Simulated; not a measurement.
Single-point calculation, with input and output: Cu3Sn

System: Cu3Sn (8 atoms in the cell).
Method: DFT PBE, scalar-relativistic, plane waves, PAW, no spin polarisation.

The structure derives from an entry of the Crystallography Open Database. It belongs to a series of runs on one base structure; here: bulk in the cell of the (1 0 1) plane. Figures and captions count atoms from 1; the log counts them from 0 in places.

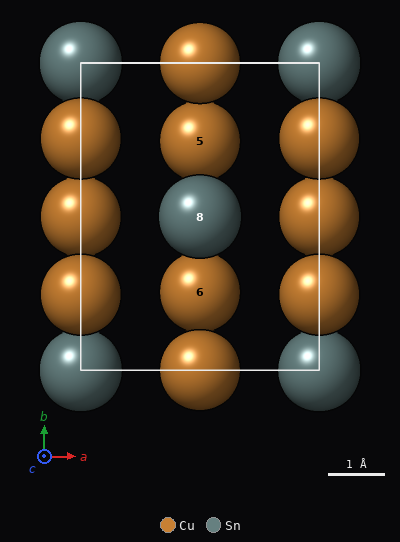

**Figure 1.** The input geometry (spheres-only view of the cell of the calculation, set on other vectors, along the c axis; atoms are numbered from 1 in the order of the input). An atom can appear more than once, as a periodic image.

**Input**
```yaml
crystal:
  lattice:
    - [5.5439868349, 0.0, 0.0]
    - [0.0, 6.5269697188, 0.0]
    - [0.0, 2.8370295331, 3.2355013958]
  atoms:
    - { symbol: Cu, position: [0.0, 0.7070796168, 0.7929203832] }
    - { symbol: Cu, position: [0.5, 0.2929203832, 0.7070796168] }
    - { symbol: Cu, position: [0.7542359947, 0.8470548146, 0.1529451854] }
    - { symbol: Cu, position: [0.2457640053, 0.8470548146, 0.1529451854] }
    - { symbol: Cu, position: [0.2542359947, 0.1529451854, 0.3470548146] }
    - { symbol: Cu, position: [0.7457640053, 0.1529451854, 0.3470548146] }
    - { symbol: Sn, position: [0.0, 0.3471330883, 0.6528669117] }
    - { symbol: Sn, position: [0.5, 0.6528669117, 0.8471330883] }
basis:
  ecutwfc: 420
kpoints:
  mp_grid: { grid: [6, 6, 11] }
hamiltonian:
  xc: pbe
scf:
  occupations: { method: gaussian, width: 0.1 }
output:
  forces: true
  stress: true
  eigenvalues: true
```

Launched with:
```bash
dft run input.yaml --threads 4 --pin off --max-ram 10240MiB --backend cpu --events-out ev --progress --plain --runs-dir out
```

**What the program printed**
```
Warning: crystal.symmetry: narrowed to the stabiliser of the k-point mesh — unitary ops 8 → 4; excluded 4 operations that carry a point of the 6×6×11 mesh (shift [0, 0, 0]) off the mesh (the run samples exactly the mesh kpoints.mp_grid names, as under crystal.symmetry.detect: false, and its converged state has the mesh's symmetry, not the crystal's; ε∞, the Born charges and the force constants of a linear response (`dielectric:` by the response, `phonons.method: dfpt`) are averaged over those of the crystal's operations that the state keeps within a tolerance, where `mesh_tensors`, `unaveraged_element` or `gamma_mean_max_change_ev_ang2` stands beside them; a row that `dielectric.field_direction` solves alone is averaged likewise, with nothing beside; a Γ-centred mesh of equal divisions is mapped onto itself by every operation and keeps the whole group, as does a half-shifted one under kpoints.further_shifts: images)
Engine: dft, x86_64-unknown-linux-gnu
Pseudopotentials: kind: paw
Pseudopotential: Cu, paw, valence charge 19, recommended cutoff 420 eV (normal), Cu.paw
Pseudopotential: Sn, paw, valence charge 14, recommended cutoff 420 eV (normal), Sn.paw
Functional definition: PBE
  parameter kappa = 0.804
  parameter beta = 0.06672455060314922
  exchange = pbe_x(kappa = kappa, mu = beta*pi^2/3)
  correlation = pbe_c(beta = beta)
Crystal: 8 atoms, lattice volume = 117.078 Å³
Basis set: ecut = 420 eV, 2269 PW (Γ), exchange–correlation on 80×90×60 points (8 copies of the dense FFT grid, shifted against one another)
Bands: 86, of which v1, the nominal top of the filled ones, is band 71 counted from 1 (70 counted from 0)
Symmetry: 4 space group operations
k-points: 136 of 396
Non-local potential: Cu, projectors of the file, l = 0: 3, l = 1: 2, l = 2: 3, l = 3: 1
Non-local potential: Sn, projectors of the file, l = 0: 2, l = 1: 2, l = 2: 2, l = 3: 2
PAW form: soft (Blöchl's): semilocal exchange-correlation on the pseudo side does not see the compensation charge
PAW one-centre angular grid: Cu, 590 points (default); XC on 64 Gauss nodes
PAW one-centre angular grid: Sn, 590 points (default); XC on 64 Gauss nodes
Initial density: superposition of atomic densities (neutral atoms: chi_scale 0, normalization atom), corrected by the library's trained network
Initial wavefunctions: pseudopotential atomic-orbital guess
Functional: x = pbe(κ = 0.804, μ = 0.2195149727645171), c = pbe(β = 0.06672455060314922)
SCF iter   1: F=—  HF=-51799.383711 eV  |F-HF|=—  |Δ(HF+E_count)|=         —  Δρ=2.12e-3  dr2=3.63e-3  ethr=1.77e-3  ⟨swp⟩=5.2  Hψ=41246  notcnv=0  defer=458
preconditioner: auto → Kerker (q_TF=auto, 2.817 Å⁻¹)  [metal: Δε(μ)=0.014 eV  Ē_g=12.871 eV  σ=0.100 eV  W_gap=0.08  n_scr=42 (ndim 8)  ℏωp=33.3 eV  f_vac=0.000  D(μ)=2.68/eV (n_scr^D=18)]
SCF iter   2: F=—  HF=-51799.384449 eV  |F-HF|=—  |Δ(HF+E_count)|=   7.38e-4  Δρ=1.13e-3  dr2=1.10e-3  ethr=2.56e-6  ⟨swp⟩=2.0  Hψ=19023  notcnv=0  defer=509
SCF iter   3: F=—  HF=-51799.384628 eV  |F-HF|=—  |Δ(HF+E_count)|=   1.80e-4  Δρ=6.81e-4  dr2=4.90e-4  ethr=7.78e-7  ⟨swp⟩=2.0  Hψ=15596  notcnv=0  defer=509
SCF iter   4: F=—  HF=-51799.384536 eV  |F-HF|=—  |Δ(HF+E_count)|=   9.21e-5  Δρ=1.29e-4  dr2=2.57e-5  ethr=3.45e-7  ⟨swp⟩=2.0  Hψ=15214  notcnv=0  defer=509
SCF iter   5: F=—  HF=-51799.384550 eV  |F-HF|=—  |Δ(HF+E_count)|=   1.42e-5  Δρ=6.48e-5  dr2=4.45e-6  ethr=1.81e-8  ⟨swp⟩=2.1  Hψ=15674  notcnv=0  defer=509
SCF iter   6: F=—  HF=-51799.384549 eV  |F-HF|=—  |Δ(HF+E_count)|=   9.04e-7  Δρ=3.26e-5  dr2=8.84e-7  ethr=3.13e-9  ⟨swp⟩=2.0  Hψ=16933  notcnv=0  defer=509
SCF iter   7: F=—  HF=-51799.384549 eV  |F-HF|=—  |Δ(HF+E_count)|=   7.98e-8  Δρ=1.23e-5  dr2=1.34e-7  ethr=6.23e-10  ⟨swp⟩=2.0  Hψ=19706  notcnv=0  defer=509
SCF iter   8: F=-51799.384549 eV  HF=-51799.384549 eV  |F-HF|=3.34e-8  |Δ(HF+E_count)|=   3.09e-8  Δρ=6.88e-6  dr2=3.92e-8  ethr=7.04e-11  ⟨swp⟩=9.3  Hψ=52597  notcnv=0
SCF 1 converged in 8 iterations: F = -51799.384549 eV  dr2 = 3.92e-8
  greatest PAW one-centre occupation: 1.000 electrons in one spin orbital (limit 2), on the Cu atom at site 1 (counted from 0), in its partial waves of l = 0
```

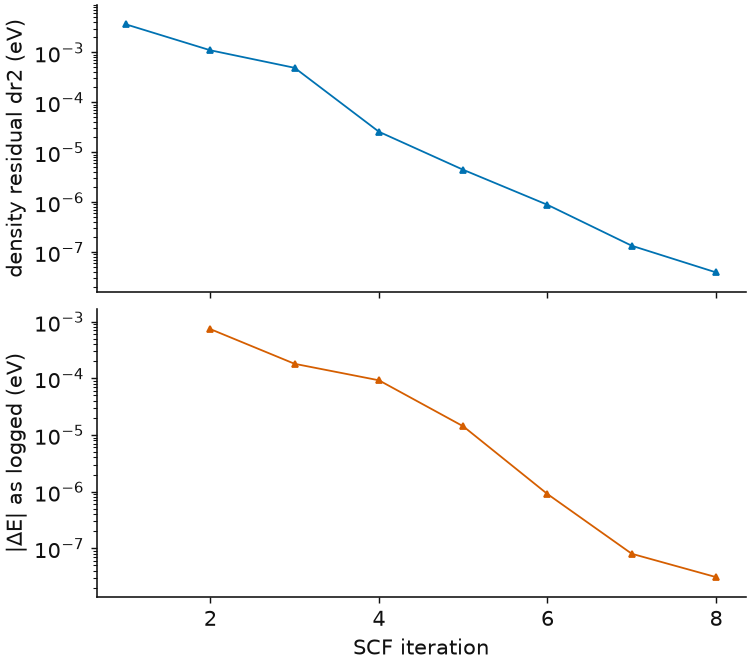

**Figure 2.** Convergence of the self-consistent field: density residual dr2 and size of the energy change against the SCF iteration. The residual falls at every step.

```
SCF converged after 8 iterations
Free energy (F): -51799.384549 eV
Harris-Foulkes:  -51799.384549 eV  (|F-HF|=3.34e-8)
Internal energy: -51799.371123 eV  (E = F + TS)
E sigma→0 (E₀):  -51799.377836 eV
Entropy (-TS):   -0.013426 eV (-1.678 meV/atom)
Fermi energy:    15.654463 eV
--- Per-component energies (eV) ---
  E_band       = -2354.804672
  E_kinetic    = 2175.320365
  E_local      = -28083.996745  (includes V_loc(G=0)·N_el)
  E_nonlocal   = 2292.525101
  E_hartree    = 12802.203541
  E_xc         = -1299.459116
  E_vxc        = -882.287248  (∫ρ·V_xc dr)
  E_paw        = -18271.883970  (= ΣΔE_a)
  E_vpaw       = -3460.773348  (= ΣTr[D̂ρ^β])
  E_aug_tail   = 0.001507  (compensation charges beyond the density's cutoff)
  E_ewald      = -21414.081806
  E_smearing   = -0.013426  (= −TS)
  E_closure    = -0.000000  (closes the sum)
  Σ components = -51799.384549   (vs F -51799.384549, Δ=0.00e0)
--- Forces (eV/Å), atoms counted from 1 ---
  atom   1  Cu     0.00000000    -0.01061515     0.00578621
  atom   2  Cu    -0.00000000     0.01061515    -0.00578621
  atom   3  Cu    -0.00703304    -0.00237856    -0.00132837
  atom   4  Cu     0.00703304    -0.00237856    -0.00132837
  atom   5  Cu    -0.00703304     0.00237856     0.00132837
  atom   6  Cu     0.00703304     0.00237856     0.00132837
  atom   7  Sn    -0.00000000    -0.02825616     0.02526536
  atom   8  Sn     0.00000000     0.02825616    -0.02526536
  max |Σ_I F_I| component: 3.47e-18 eV/Å
--- Stress (GPa, compression-positive) ---
       -0.826362      -0.000000       0.000000
       -0.000000       0.400542      -0.002411
        0.000000      -0.002411       0.276740
  P = ⅓ Tr σ = -0.0497 GPa (-0.497 kbar)
--- Band table (eV; the first three rows and the last of 136) ---
  k-point 0: bands = ["-97.2444", "-97.2425", "-97.2408", "-97.2394", "-97.2203", "-97.2199", "-54.6563", "-54.6475", "-54.6402", "-54.6354", "-54.6325", "-54.6323", "-54.6317", "-54.6222", "-54.6211", "-54.6199", "-54.6070", "-54.6028", "-54.5984", "-54.5959", "-54.5822", "-54.5795", "-54.5646", "-54.5612", "-5.9372", "-5.9359", "-5.9259", "-5.9236", "-5.9167", "-5.9137", "-5.9110", "-5.9079", "-5.9046", "-5.8870", "4.5036", "7.8513", "9.6483", "10.6409", "10.9998", "11.2772", "11.3880", "11.4487", "11.4514", "11.4644", "11.7476", "11.9087", "11.9873", "11.9944", "12.0685", "12.3924", "12.3946", "12.3978", "12.5007", "12.5222", "12.7042", "12.7848", "12.8819", "12.8986", "12.9334", "13.0043", "13.0551", "13.1464", "13.1664", "13.1732", "13.2055", "13.3785", "13.5198", "13.6648", "13.9533", "14.3313", "16.4052", "17.0221", "17.3640", "17.9216", "18.5854", "18.8485", "19.6512", "20.1330", "20.2593", "20.6863", "20.7156", "22.6185", "22.6488", "24.1543", "25.1648", "25.4075"]
  k-point 1: bands = ["-97.2443", "-97.2424", "-97.2409", "-97.2395", "-97.2203", "-97.2199", "-54.6557", "-54.6483", "-54.6408", "-54.6363", "-54.6320", "-54.6313", "-54.6313", "-54.6239", "-54.6198", "-54.6187", "-54.6087", "-54.6035", "-54.5971", "-54.5957", "-54.5822", "-54.5797", "-54.5646", "-54.5613", "-5.9366", "-5.9357", "-5.9263", "-5.9238", "-5.9178", "-5.9124", "-5.9103", "-5.9074", "-5.9039", "-5.8875", "4.6202", "7.8152", "9.7550", "10.3323", "11.0985", "11.1772", "11.2887", "11.4734", "11.5288", "11.5697", "11.7071", "11.9294", "11.9326", "11.9945", "12.1165", "12.3356", "12.3433", "12.4027", "12.5053", "12.5506", "12.6337", "12.7746", "12.7787", "12.8877", "12.8954", "12.9929", "13.1078", "13.1605", "13.1699", "13.2048", "13.2141", "13.4013", "13.4589", "13.4896", "13.9702", "14.8030", "16.3728", "16.5747", "17.3931", "17.6447", "18.7761", "18.9242", "19.3119", "19.7037", "20.2614", "21.1232", "21.3481", "22.7554", "23.6211", "24.1576", "24.3946", "24.5536"]
  k-point 2: bands = ["-97.2441", "-97.2423", "-97.2411", "-97.2397", "-97.2203", "-97.2200", "-54.6539", "-54.6499", "-54.6420", "-54.6389", "-54.6313", "-54.6301", "-54.6287", "-54.6246", "-54.6195", "-54.6163", "-54.6120", "-54.6056", "-54.5953", "-54.5945", "-54.5822", "-54.5801", "-54.5644", "-54.5615", "-5.9388", "-5.9330", "-5.9278", "-5.9224", "-5.9208", "-5.9097", "-5.9081", "-5.9057", "-5.9027", "-5.8886", "4.9639", "7.7001", "9.9014", "10.0601", "10.8444", "10.9882", "11.3838", "11.4971", "11.5377", "11.6737", "11.7513", "11.7865", "11.9853", "12.0123", "12.1201", "12.1910", "12.3073", "12.3263", "12.5104", "12.5712", "12.5890", "12.7710", "12.8333", "12.8804", "12.8990", "12.9827", "13.0473", "13.1242", "13.1574", "13.2310", "13.2602", "13.3309", "13.4204", "13.4402", "13.9834", "15.4077", "15.7915", "15.9890", "16.4998", "17.8124", "18.2843", "18.7710", "19.9906", "20.7055", "20.8440", "21.1421", "21.2909", "22.7607", "23.7230", "23.7566", "24.9675", "25.4883"]
  k-point 135: bands = ["-97.2420", "-97.2420", "-97.2414", "-97.2414", "-97.2203", "-97.2203", "-54.6502", "-54.6502", "-54.6449", "-54.6449", "-54.6267", "-54.6267", "-54.6243", "-54.6243", "-54.6168", "-54.6168", "-54.6125", "-54.6125", "-54.5940", "-54.5940", "-54.5839", "-54.5839", "-54.5621", "-54.5621", "-5.9268", "-5.9268", "-5.9233", "-5.9233", "-5.9113", "-5.9113", "-5.9068", "-5.9068", "-5.9007", "-5.9007", "6.8916", "6.8916", "8.8252", "8.8252", "11.1627", "11.1627", "11.3348", "11.3348", "11.7144", "11.7144", "11.8467", "11.8467", "12.0004", "12.0004", "12.1323", "12.1323", "12.1526", "12.1526", "12.3947", "12.3947", "12.6494", "12.6494", "12.8435", "12.8435", "12.8590", "12.8590", "12.9797", "12.9797", "13.0920", "13.0920", "13.3689", "13.3689", "13.4402", "13.4402", "15.1852", "15.1852", "15.8654", "15.8654", "17.0139", "17.0139", "17.7643", "17.7643", "19.7324", "19.7324", "20.4382", "20.4382", "24.9241", "24.9241", "25.1935", "25.1935", "26.0567", "26.0567"]
```

**Results in brief**

```csv
quantity,value
outcome,converged
space group (tolerance 0.01 Å),Pmmn (59)
electrons treated,142
free energy,−51799.3845 eV
Fermi energy,15.654 eV
gap on the k-point mesh,none (metallic)
pressure,−0.05 GPa
largest force (length of the vector),0.038 eV/Å
hardware,"4 threads of AMD EPYC (Zen 3), 32 GiB of memory available, shared host"
wall time,22 s (CPU time 84 s)
peak memory,1.3 GiB
```

**Remarks**

The program warns: the k-point mesh lowers the symmetry that the run can use.
